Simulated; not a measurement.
# Run report: C$_{20}$O, geometry relaxation (part 1 of 5)

C$_{20}$O (slab, 21 atoms in the cell), computed with DFT PBE, scalar-relativistic, plane waves, PAW, PAW set soft_1, spin-polarised.

The structure derives from an entry of the Crystallography Open Database. The input holds or restrains some coordinates. Forces given for the steps count only the free coordinates. Figures and captions count atoms from 1; the log counts them from 0 in places.

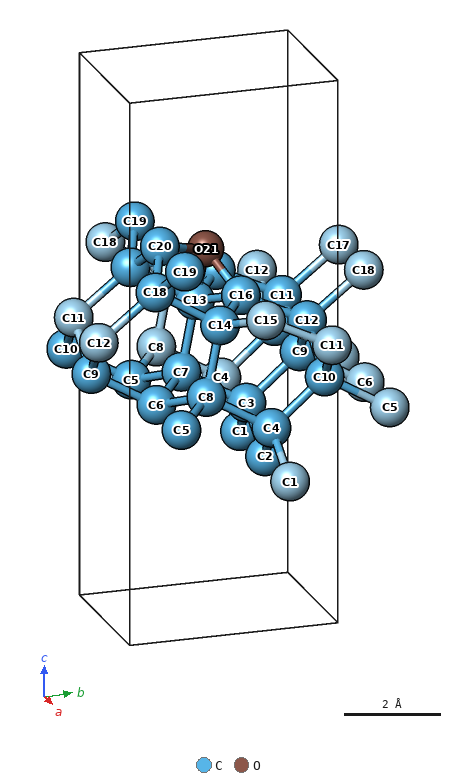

*The starting structure (ball-and-stick view of the cell of the calculation, with the vacuum cut short, seen slightly off an axis; neighbours outside the cell are drawn fainter; atoms are numbered from 1 in the order of the input). An atom can appear more than once, as a periodic image.*

### The input
```yaml
crystal:
  lattice:
    - [5.0231639045, 0.0, 0.0]
    - [-1.2557909761, 4.7123390246, 0.0]
    - [0.0, 0.0, 20.0881796772]
  atoms:
    - { symbol: C, position: [0.1817270502, 0.7269082006, 0.199122074] }
    - { symbol: C, position: [0.6817270502, 0.7269082006, 0.199122074] }
    - { symbol: C, position: [0.4247982875, 0.69919315, 0.2431906911] }
    - { symbol: C, position: [0.9247982875, 0.69919315, 0.2431906911] }
    - { symbol: C, position: [0.058675399, 0.2347015958, 0.2591995189] }
    - { symbol: C, position: [0.558675399, 0.2347015958, 0.2591995189] }
    - { symbol: C, position: [0.3511126075, 0.40445043, 0.2791662131] }
    - { symbol: C, position: [0.8511126075, 0.40445043, 0.2791662131] }
    - { symbol: C, position: [0.484989719, 0.9399588759, 0.295175041] }
    - { symbol: C, position: [0.984989719, 0.9399588759, 0.295175041] }
    - { symbol: C, position: [0.2292626802, 0.9170064981, 0.3420782789] }
    - { symbol: C, position: [0.7292626802, 0.9170064981, 0.3420782789] }
    - { symbol: C, position: [0.3665495789, 0.4663725098, 0.3546958363] }
    - { symbol: C, position: [0.8665495789, 0.4663725098, 0.3546958363] }
    - { symbol: C, position: [0.1543040109, 0.6171751839, 0.3717670282] }
    - { symbol: C, position: [0.6543040109, 0.6171751839, 0.3717670282] }
    - { symbol: C, position: [0.293385464, 0.1737953817, 0.3927986236] }
    - { symbol: C, position: [0.793385464, 0.1737953817, 0.3927986236] }
    - { symbol: C, position: [0.0625066296, 0.250342658, 0.4275240373] }
    - { symbol: C, position: [0.5625066296, 0.250342658, 0.4275240373] }
    - { symbol: O, position: [0.4375066296, 0.500342658, 0.4124447848], spin: 2.0 }
basis:
  ecutwfc: 420
kpoints:
  mp_grid: { grid: [6, 6, 1] }
hamiltonian:
  xc: pbe
  pseudopotentials: { kind: paw, paw: { folder: soft_1 } }
scf:
  occupations: { method: gaussian, width: 0.05 }
output:
  forces: true
  eigenvalues: true
  populations: true
  write_density: true
  write_potential: true
  elf: true
  volumetric_format: npy
magnetization:
  spin_polarized: true
relax:
  adjacent_minimum: "off"
  f_tol: 0.025
  max_steps: 16
  constraints:
    - { sites: [0, 1, 2, 3, 4, 5, 6, 7, 8, 9, 10, 11, 12, 13, 14, 15, 16, 17, 18, 19] }
    - { sites: [20], fix: xy }
efield:
  axis: 3
  dipole_correction: true
  ramp_width: 0.04
```

Launched with:
```bash
dft run input.yaml --threads 4 --pin off --max-ram 12288MiB --backend cpu --events-out ev --progress --plain --runs-dir out
```

### Output
```
Engine: dft, aarch64-unknown-linux-gnu
Pseudopotentials: kind: paw
Pseudopotential: C, paw, valence charge 4, recommended cutoff 420 eV (normal), [file]
Pseudopotential: O, paw, valence charge 6, recommended cutoff 420 eV (normal), [file]
Functional definition: PBE
  parameter kappa = 0.804
  parameter beta = 0.06672455060314922
  exchange = pbe_x(kappa = kappa, mu = beta*pi^2/3)
  correlation = pbe_c(beta = beta)
Crystal: 21 atoms, lattice volume = 475.504 Å³
Basis set: ecut = 420 eV, 9291 PW (Γ), exchange–correlation on 72×72×270 points (8 copies of the dense FFT grid, shifted against one another)
Bands: 65, of which v1, the nominal top of the filled ones, is band 43 counted from 1 (42 counted from 0)
Symmetry: 1 space group operations
k-points: 20 of 36 (time reversal used)
Non-local potential: C, projectors of the file, l = 0: 2, l = 1: 2, l = 2: 1
Non-local potential: O, projectors of the file, l = 0: 2, l = 1: 2, l = 2: 1
PAW form: soft (Blöchl's): semilocal exchange-correlation on the pseudo side does not see the compensation charge
PAW one-centre angular grid: C, 110 points (default); XC on 64 Gauss nodes
PAW one-centre angular grid: O, 110 points (default); XC on 64 Gauss nodes
Initial density: superposition of atomic densities (neutral atoms: chi_scale 0, normalization atom)
Starting moments: Σ|m| = 2 μB on 1 of 21 sites
Initial wavefunctions: pseudopotential atomic-orbital guess
Functional: x = pbe(κ = 0.804, μ = 0.2195149727645171), c = pbe(β = 0.06672455060314922)
```

A run of the PBE relaxation behind this (21 atoms in its input) took 10 min of wall time on 4 threads of Arm Neoverse V2, with a peak memory of 1.6 GiB. The host was shared, and the program was a development build.
